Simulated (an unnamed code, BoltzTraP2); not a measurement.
# NaYS2: band edges, effective masses and transport, part 2 of 3

Wanted: the gap, valleys, effective masses and constant-relaxation-time transport of NaYS2.

unnamed code; DFT LDA, scalar-relativistic, plane waves, PAW.

So far, gap on the ground-state mesh (eV): step 2 (a first look on a coarse mesh) 2.10; step 3 (relaxing the atoms, k-mesh 9×9×9, smearing width 0.02 eV) 2.18.

## 4. Band mesh and path

Transport needs the bands over the whole zone. They are solved at fixed density on 15×15×15 points, with empty bands.

Contents of input.yaml:

```yaml
crystal:
  lattice:
    - [1.9801999974, 1.1432690015, 6.622333]
    - [-1.9801999974, 1.1432690015, 6.622333]
    - [0.0, -2.286538003, 6.622333]
  atoms:
    - { symbol: Na, position: [1.0, 0.0, 0.0] }
    - { symbol: "Y", position: [0.5, 0.5, 0.5] }
    - { symbol: S, position: [0.2415094488, 0.2415094488, 0.2415094488] }
    - { symbol: S, position: [0.7584905512, 0.7584905512, 0.7584905512] }
kpoints:
  mp_grid: { grid: [9, 9, 9] }
  band_path:
    path:
      - [[0.0, 0.0, 0.0], [0.5, 0.5, 0.5], [0.81346399, 0.18653601, 0.5]]
      - [[0.5, -0.18653601, 0.18653601], [0.5, 0.0, 0.0], [0.0, 0.0, 0.0], [0.34326801, -0.34326801, 0.0]]
      - [[0.65673199, 0.0, 0.34326801], [0.5, 0.0, 0.5], [0.0, 0.0, 0.0]]
    npoints: 8
hamiltonian:
  xc: lda
scf:
  occupations: { method: gaussian, width: 0.01 }
  n_extra_bands: 10
output:
  eigenvalues: true
  boltztrap: { nscf_kmesh: [15, 15, 15] }
checkpoint:
  read: start.run
  write: ck
  compress: false
  write_wavefunctions: false
  write_every: 100000
```

Launch:

```sh
> dft run input.yaml --threads 2 --pin off --max-ram 5120MiB --backend cpu --events-out ev --progress --plain --runs-dir out
```

Numbers of over 12 decimals in the logs are rounded to 6 here.

Log:

```text
Warning: checkpoint.read: basis.fft_grid_basis: the saved state records [[1, -1, 0], [0, 1, 0], [0, -1, 1]]; without it this run's FFT boxes would lie on [[1, 0, -1], [0, 1, -1], [0, 0, 1]]; this run lays them on the saved basis, on which the saved density and orbitals are stored
[...]
Crystal: 4 atoms, lattice volume = 89.954 Å³
Basis set: ecut = 420 eV, 1763 PW (Γ), FFT grids on a1−a2, a2, −a2+a3
Bands: 26, of which v1, the nominal top of the filled ones, is band 16 counted from 1 (15 counted from 0)
Symmetry: 12 space group operations
[...]
k-points: 85 of 729
[...]
SCF iter   1: F=—  HF=-6958.869222 eV  |F-HF|=—  |Δ(HF+E_count)|=         —  Δρ=9.40e-6  dr2=2.78e-8  ethr=1.06e-5  ⟨swp⟩=3.1  Hψ=15346  notcnv=0
eigensolver tolerance schedule: the retry pair's looser diagonalisation over-reported the residual by 122209.17 of it (diagonalisation noise at an unbounded share of the residual, at the tolerance the schedule requests for it); recorded, not acted on — ethr = c·dr2/N_el stays at c = 1.0e-1
[...]
SCF iter   2: F=—  HF=-6958.869224 eV  |F-HF|=—  |Δ(HF+E_count)|=   1.70e-6  Δρ=7.39e-6  dr2=1.99e-8  ethr=8.67e-11  ⟨swp⟩=5.2  Hψ=8335  notcnv=0
SCF iter   3: F=-6958.869224 eV  HF=-6958.869224 eV  |F-HF|=9.68e-9  |Δ(HF+E_count)|=   1.21e-8  Δρ=4.09e-6  dr2=5.98e-9  ethr=6.23e-11  ⟨swp⟩=1.0  Hψ=5185  notcnv=0
SCF 1 converged in 3 iterations: F = -6958.869224 eV  dr2 = 5.98e-9
[...]
NSCF: frozen V_eff on 59 k-points
[...]
SCF converged after 3 iterations
Free energy (F): -6958.869224 eV
[...]
Internal energy: -6958.869224 eV  (E = F + TS)
E sigma→0 (E₀):  -6958.869224 eV
Fermi energy:    6.528900 eV
[...]
--- Band table (eV; the first three rows and the last of 85) ---
  k-point 0: bands = [... 12 lower, 3.7667, 5.2763, 5.4408, 5.4408, 8.8061, 8.8061, 9.2745, 9.3292, ... 6 higher]
  k-point 1: bands = [... 12 lower, 3.8062, 4.8831, 5.2833, 5.3355, 8.7268, 9.0692, 9.3581, 9.8453, ... 6 higher]
  k-point 2: bands = [... 12 lower, 3.8624, 3.8832, 4.9866, 5.1960, 8.4824, 9.6280, 9.6396, 10.3556, ... 6 higher]
  k-point 84: bands = [... 12 lower, 3.8594, 4.4824, 4.8638, 5.1843, 8.6579, 9.0937, 9.3704, 10.2904, ... 6 higher]
```

It took 18 s on 2 threads of Arm Neoverse V2, shared host; peak memory 0.58 GiB; 35 s of CPU time.

Electronic bands along the path, in eV, zero at the Fermi level of the run; v1 is the highest filled band, c1 the lowest empty one:

| point | v4 | v3 | v2 | v1 | c1 | c2 | c3 | c4 |
| --- | --- | --- | --- | --- | --- | --- | --- | --- |
| Γ | -2.76 | -1.25 | -1.09 | -1.09 | 2.28 | 2.28 | 2.75 | 2.80 |
| T | -2.71 | -2.67 | -1.19 | -1.19 | 2.32 | 2.32 | 2.53 | 4.40 |
| H2 | -3.26 | -2.72 | -2.34 | -2.04 | 2.50 | 3.03 | 3.58 | 4.61 |
| jump to H0 | -3.26 | -2.72 | -2.34 | -2.04 | 2.50 | 3.03 | 3.58 | 4.61 |
| L | -2.96 | -2.66 | -2.21 | -1.80 | 1.56 | 4.00 | 4.11 | 4.94 |
| Γ | -2.76 | -1.25 | -1.09 | -1.09 | 2.28 | 2.28 | 2.75 | 2.80 |
| S0 | -3.39 | -2.67 | -2.38 | -2.08 | 2.53 | 3.29 | 3.34 | 4.53 |
| jump to S2 | -3.39 | -2.67 | -2.38 | -2.08 | 2.53 | 3.29 | 3.34 | 4.53 |
| F | -2.57 | -2.37 | -1.95 | -1.92 | 1.06 | 3.94 | 3.98 | 4.13 |
| Γ | -2.76 | -1.25 | -1.09 | -1.09 | 2.28 | 2.28 | 2.75 | 2.80 |

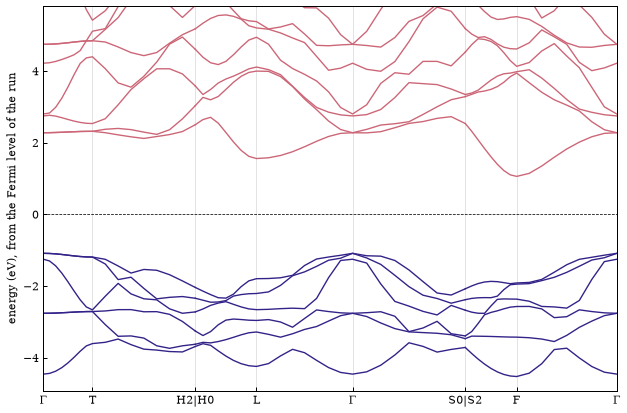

Electronic bands along the path; lines of filled and empty bands in two colours.

On this path the gap is indirect, 2.15 eV, with the valence top at Γ and the conduction bottom at F. The least direct gap is 2.97 eV.

## 5. Search between mesh points

An extremum need not lie on a mesh point. Small steps around each candidate give slope and curvature, and a Newton step moves towards the true extremum.

input.yaml, the sections that differ from step 4:

```yaml
kpoints:
  mp_grid: { grid: [9, 9, 9] }
output:
  eigenvalues: true
  eigenstates:
    kpoints:
      - [0.066666667, -0.466666667, -0.466666667]
      - [0.086196359, -0.486196359, -0.466666667]
      - [0.07794214, -0.455391193, -0.489217613]
      - [0.131979326, -0.401354007, -0.401354007]
      - [0.088449208, -0.472503281, -0.482612594]
      - [0.072503281, -0.488449208, -0.450720739]
      - [0.126659269, -0.43429322, -0.420483642]
      - [0.03429322, -0.526659269, -0.512849691]
      - [0.120822655, -0.412510679, -0.43642957]
      - [0.028456606, -0.504876727, -0.528795618]
      - [0.047136974, -0.447136974, -0.466666667]
      - [0.055391193, -0.47794214, -0.44411572]
      - [0.001354007, -0.531979326, -0.531979326]
      - [0.044884125, -0.460830052, -0.450720739]
      - [0.060830052, -0.444884125, -0.482612594]
      - [0.006674064, -0.499040113, -0.512849691]
      - [0.099040113, -0.406674064, -0.420483642]
      - [0.012510679, -0.520822655, -0.496903764]
      - [0.104876727, -0.428456606, -0.404537715]
# crystal, hamiltonian, scf, checkpoint: as in step 4
```

Log:

```text
[...]
Crystal: 4 atoms, lattice volume = 89.954 Å³
Basis set: ecut = 420 eV, 1763 PW (Γ), FFT grids on a1−a2, a2, −a2+a3
Bands: 26, of which v1, the nominal top of the filled ones, is band 16 counted from 1 (15 counted from 0)
Symmetry: 12 space group operations
[...]
k-points: 85 of 729
[...]
SCF iter   3: F=-6958.869224 eV  HF=-6958.869224 eV  |F-HF|=9.68e-9  |Δ(HF+E_count)|=   1.21e-8  Δρ=4.09e-6  dr2=5.98e-9  ethr=6.23e-11  ⟨swp⟩=1.0  Hψ=5185  notcnv=0
SCF 1 converged in 3 iterations: F = -6958.869224 eV  dr2 = 5.98e-9
[...]
SCF converged after 3 iterations
Free energy (F): -6958.869224 eV
[...]
Internal energy: -6958.869224 eV  (E = F + TS)
E sigma→0 (E₀):  -6958.869224 eV
Fermi energy:    6.528900 eV
[...]
--- Band table (eV; the first three rows and the last of 85) ---
  k-point 0: bands = [... 12 lower, 3.7667, 5.2763, 5.4408, 5.4408, 8.8061, 8.8061, 9.2745, 9.3292, ... 6 higher]
  k-point 1: bands = [... 12 lower, 3.8062, 4.8831, 5.2833, 5.3355, 8.7268, 9.0692, 9.3581, 9.8453, ... 6 higher]
  k-point 2: bands = [... 12 lower, 3.8624, 3.8832, 4.9866, 5.1960, 8.4824, 9.6280, 9.6396, 10.3556, ... 6 higher]
  k-point 84: bands = [... 12 lower, 3.8594, 4.4824, 4.8638, 5.1843, 8.6579, 9.0937, 9.3704, 10.2904, ... 6 higher]
```

Elapsed: 5 s, on 2 threads; peak memory 0.43 GiB.

## 6. Search between mesh points

input.yaml, the sections that differ from step 5:

```yaml
output:
  eigenvalues: true
  eigenstates:
    kpoints:
      - [0.001003565, -0.499400414, -0.499400414]
      - [0.007513463, -0.505910312, -0.499400414]
      - [0.004762056, -0.495641923, -0.506917397]
      - [0.022774452, -0.477629528, -0.477629528]
      - [0.008264413, -0.501345952, -0.504715723]
      - [0.002949103, -0.506661262, -0.494085105]
      - [0.021001099, -0.488609266, -0.484006073]
      - [-0.009787583, -0.519397948, -0.514794756]
      - [0.019055561, -0.481348418, -0.489321382]
      - [-0.011733122, -0.512137101, -0.520110065]
      - [-0.005506332, -0.492890517, -0.499400414]
      - [-0.002754926, -0.503158905, -0.491883432]
      - [-0.020767321, -0.521171301, -0.521171301]
      - [-0.006257282, -0.497454876, -0.494085105]
      - [-0.000941973, -0.492139567, -0.504715723]
      - [-0.018993969, -0.510191563, -0.514794756]
      - [0.011794714, -0.47940288, -0.484006073]
      - [-0.017048431, -0.51745241, -0.509479447]
      - [0.013740252, -0.486663727, -0.478690764]
# crystal, kpoints, hamiltonian, scf, checkpoint: as in step 5
```

Log:

```text
[...]
Crystal: 4 atoms, lattice volume = 89.954 Å³
Basis set: ecut = 420 eV, 1763 PW (Γ), FFT grids on a1−a2, a2, −a2+a3
Bands: 26, of which v1, the nominal top of the filled ones, is band 16 counted from 1 (15 counted from 0)
Symmetry: 12 space group operations
[...]
k-points: 85 of 729
[...]
--- Band table (eV; the first three rows and the last of 85) ---
  k-point 0: bands = [... 12 lower, 3.7667, 5.2763, 5.4408, 5.4408, 8.8061, 8.8061, 9.2745, 9.3292, ... 6 higher]
  k-point 1: bands = [... 12 lower, 3.8062, 4.8831, 5.2833, 5.3355, 8.7268, 9.0692, 9.3581, 9.8453, ... 6 higher]
  k-point 2: bands = [... 12 lower, 3.8624, 3.8832, 4.9866, 5.1960, 8.4824, 9.6280, 9.6396, 10.3556, ... 6 higher]
  k-point 84: bands = [... 12 lower, 3.8594, 4.4824, 4.8638, 5.1843, 8.6579, 9.0937, 9.3704, 10.2904, ... 6 higher]
[key lines of the parts left out:]
SCF converged after 3 iterations
Free energy (F): -6958.869224 eV
Fermi energy:    6.528900 eV
```

Wall time 5.1 s (2 threads); peak memory 0.43 GiB; 9.9 s of CPU time.

## 7. Effective masses

The curvature is taken from levels at small steps around each extremum, in 13 directions and at two step lengths.

input.yaml, the sections that differ from step 6:

```yaml
output:
  eigenvalues: true
  eigenstates:
    kpoints:
      - [3.465e-06, -0.499998018, -0.499998018]
      - [0.002524734, -0.502519287, -0.499998018]
      - [0.00145912, -0.498542363, -0.502909329]
      - [0.008435281, -0.491566202, -0.491566202]
      - [0.002815575, -0.500751521, -0.502056626]
      - [0.000756967, -0.502810128, -0.497939411]
      - [0.007748466, -0.49581863, -0.494035824]
      - [-0.004175923, -0.507743019, -0.505960213]
      [... 98 more points cut here ...]
# crystal, kpoints, hamiltonian, scf, checkpoint: as in step 6
```

Log:

```text
[...]
Crystal: 4 atoms, lattice volume = 89.954 Å³
Basis set: ecut = 420 eV, 1763 PW (Γ), FFT grids on a1−a2, a2, −a2+a3
Bands: 26, of which v1, the nominal top of the filled ones, is band 16 counted from 1 (15 counted from 0)
Symmetry: 12 space group operations
[...]
k-points: 85 of 729
[...]
SCF iter   3: F=-6958.869224 eV  HF=-6958.869224 eV  |F-HF|=9.68e-9  |Δ(HF+E_count)|=   1.21e-8  Δρ=4.09e-6  dr2=5.98e-9  ethr=6.23e-11  ⟨swp⟩=1.0  Hψ=5185  notcnv=0
SCF 1 converged in 3 iterations: F = -6958.869224 eV  dr2 = 5.98e-9
[...]
SCF converged after 3 iterations
Free energy (F): -6958.869224 eV
[...]
Internal energy: -6958.869224 eV  (E = F + TS)
E sigma→0 (E₀):  -6958.869224 eV
Fermi energy:    6.528900 eV
[...]
--- Band table (eV; the first three rows and the last of 85) ---
  k-point 0: bands = [... 12 lower, 3.7667, 5.2763, 5.4408, 5.4408, 8.8061, 8.8061, 9.2745, 9.3292, ... 6 higher]
  k-point 1: bands = [... 12 lower, 3.8062, 4.8831, 5.2833, 5.3355, 8.7268, 9.0692, 9.3581, 9.8453, ... 6 higher]
  k-point 2: bands = [... 12 lower, 3.8624, 3.8832, 4.9866, 5.1960, 8.4824, 9.6280, 9.6396, 10.3556, ... 6 higher]
  k-point 84: bands = [... 12 lower, 3.8594, 4.4824, 4.8638, 5.1843, 8.6579, 9.0937, 9.3704, 10.2904, ... 6 higher]
```

Run time: 8.3 s. Hardware: 2 threads; peak memory 0.43 GiB.

Numbers from this step:

| Quantity | Value |
| --- | --- |
| gap | 2.147 eV |
| least direct gap at the extrema | 2.974 eV |

Principal masses from central differences at 0.008 and 0.03 1/Å; none where several bands meet, where no mass tensor could be fitted or where the gap at the point is too small for a parabola. Band extrema:

| band | point | k1 | k2 | k3 | valleys in the zone | degeneracy | E - E_VBM (eV) | direct gap there (eV) | m1 (m_e) | m2 (m_e) | m3 (m_e) | DOS mass of one valley (m_e) | conductivity mass (m_e) | non-parabolicity (1/eV) |
| --- | --- | --- | --- | --- | --- | --- | --- | --- | --- | --- | --- | --- | --- | --- |
| conduction | F | 0 | -0.5 | -0.5 | 3 | 1 | 2.147 | 2.974 | 0.335 | 0.481 | 2 | 0.686 | 0.539 | - |
| valence | Γ | 0 | 0 | 0 | 1 | 2 | 0 | 3.365 | - | - | - | - | - | - |

Cartesian directions of the cell. Directional masses, by row:

| band | point | branch from the edge | offset from the edge (eV) | m along 100 (m_e) | m along 010 (m_e) | m along 001 (m_e) | m along 110 (m_e) | m along 101 (m_e) | m along 011 (m_e) | m along 111 (m_e) |
| --- | --- | --- | --- | --- | --- | --- | --- | --- | --- | --- |
| conduction | F | 1 | 0 | 0.644 | 0.399 | 0.668 | 0.832 | 1.15 | 0.616 | 1.63 |
| valence | Γ | 1 | 0 | 0.91 | 0.91 | 3.39 | 0.91 | 1.44 | 1.61 | 1.13 |
| valence | Γ | 2 | 0 | 0.235 | 0.235 | 3.39 | 0.235 | 0.439 | 0.425 | 0.346 |

The band alignment (eV, zero at the valence-band maximum):

|  | energy (eV) |
| --- | --- |
| conduction F | 2.15 |
| valence Γ | 0.00 |
| valence Γ | 0.00 |

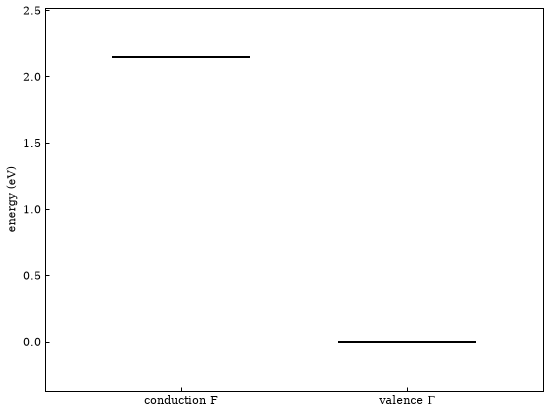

Band alignment.

The refined gap is 2.147 eV, 29 meV under the value on the ground-state mesh, which misses an extremum.

(Continued in part 3 of 3.)

[Launcher and loader lines and one remark on files are left out of these logs.]

[Logs are printed without paths, hosts, clocks, repeated set-up lines and the standing remarks that a program may print on its own settings, such as how far it seeks lower states.]

[Hosts, paths, dates, database ids (printed as entryN), source tags and the programs' standing remarks are cut or masked in the printed files.]
